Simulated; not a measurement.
# CaI4: from a guess to a relaxed structure

The task: take a trial cell of CaI4 to zero force and stress.

Method: DFT PBE, scalar-relativistic, plane waves, PAW.

## 1. The structure to begin with

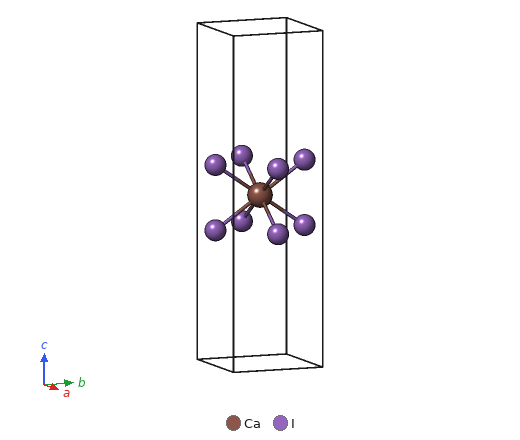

The starting structure, seen slightly off an axis (calcium brown, iodine purple). Atoms on the faces are drawn again on the opposite ones.

Coordinates:

```xyz
5
Lattice="3.5990 -3.5990 0.0000 3.5990 3.5990 0.0000 0.0000 0.0000 18.0000" Properties=species:S:1:pos:R:3 pbc="T T F"
Ca    3.5990    0.0000    9.0000
I     1.7995    1.7995   10.7495
I     1.7995   -1.7995   10.7495
I     1.7995    1.7995    7.2505
I     1.7995   -1.7995    7.2505
```

Recipe of the guess: ordered sheet modelled on a layer of NdI2 (1 of 2 Ca left empty), with Ca on the Nd sites. The dimensions are guesses.

It is a sheet, periodic along a and b, with vacuum along c; volumes and pressures of the box carry no meaning, and space groups named for it are those of the box.

## 2. The guess as it stands, on a coarse mesh

Input file input.yaml:

```yaml
crystal:
  lattice:
    - [3.59904176, -3.59904176, 0.0]
    - [3.59904176, 3.59904176, 0.0]
    - [0.0, 0.0, 18.0]
  atoms:
    - { symbol: Ca, position: [0.5, 0.5, 0.5] }
    - { symbol: I, position: [0.0, 0.5, 0.59719246] }
    - { symbol: I, position: [0.5, 0.0, 0.59719246] }
    - { symbol: I, position: [0.0, 0.5, 0.40280754] }
    - { symbol: I, position: [0.5, 0.0, 0.40280754] }
  periodic: [true, true, false]
basis:
  ecutwfc: 420
kpoints:
  mp_grid: { grid: [4, 4, 1] }
hamiltonian:
  xc: pbe
scf:
  occupations: { method: gaussian, width: 0.1 }
  lower_state_search: "off"
output:
  forces: true
  stress: true
  eigenvalues: true
```

The run is started by

```
$ dft run input.yaml --threads 1 --pin off --max-ram 2048MiB --backend cpu --events-out ev --progress --plain --runs-dir out
```

Standard output (excerpt; [...] marks lines left out):

```text
Warning: crystal.periodic: the lattice vector that does not repeat stood 0.000° off the slab's normal, 18.000 Å along it as the deck builds it. The run solves the slab on a vector along the normal, 30.798 Å long, with every atom where it was (on the deck's vector they left 14.50 Å outside [...]
Warning: RAYON_NUM_THREADS=1 ignored (pool sized by the plan → 1); use --threads N
[...]
Pseudopotentials: kind: paw
Pseudopotential: Ca, paw, valence charge 10, recommended cutoff 420 eV (normal), Ca.paw
Pseudopotential: I, paw, valence charge 17, recommended cutoff 420 eV (normal), I.paw
Functional definition: PBE
[...]
Crystal: 5 atoms, lattice volume = 797.856 Å³
Basis set: ecut = 420 eV, 15559 PW (Γ), exchange–correlation on 72×72×432 points (8 copies of the dense FFT grid, shifted against one another)
[...]
SCF iter   6: F=-31871.641032 eV  HF=-31871.641032 eV  |F-HF|=5.19e-8  |Δ(HF+E_count)|=   1.05e-6  Δρ=1.82e-6  dr2=2.91e-8  ethr=1.28e-10  ⟨swp⟩=26.5  Hψ=1946  notcnv=0
[...]
SCF converged after 6 iterations
Free energy (F): -31871.641032 eV
[...]
E sigma→0 (E₀):  -31871.626222 eV
Entropy (-TS):   -0.029621 eV (-5.924 meV/atom)
Fermi energy:    -5.967846 eV
[...]
--- Forces (eV/Å), atoms counted from 1 ---
  atom   1  Ca     0.00000000     0.00000000     0.00000000
  atom   2  I      0.00000000     0.00000000     1.05325151
  atom   3  I     -0.00000000     0.00000000     1.05325151
  atom   4  I      0.00000000     0.00000000    -1.05325151
  atom   5  I     -0.00000000    -0.00000000    -1.05325151
[...]
--- 2D stress c σ (N/m, compression-positive) ---
        1.876845      -0.000000       0.000000
       -0.000000       1.876845       0.000000
        0.000000       0.000000       0.000000
  P = ½ c Tr σ = 1.8768 N/m
--- Band table (eV; the first three rows and the last of 6) ---
[...]
  ° read free of the cell's end (the report's vacuum.weakly_bound_levels)
```

Run time: 9.1 s. Hardware: 1 thread of Intel Xeon 6975P-C (Granite Rapids), shared host; peak memory 0.85 GiB.

Read-out: largest force 1.05 eV/Å, gap on this mesh none (metal). A guess like this is first relaxed loosely on the coarse mesh.

[end of part 1 of 3]
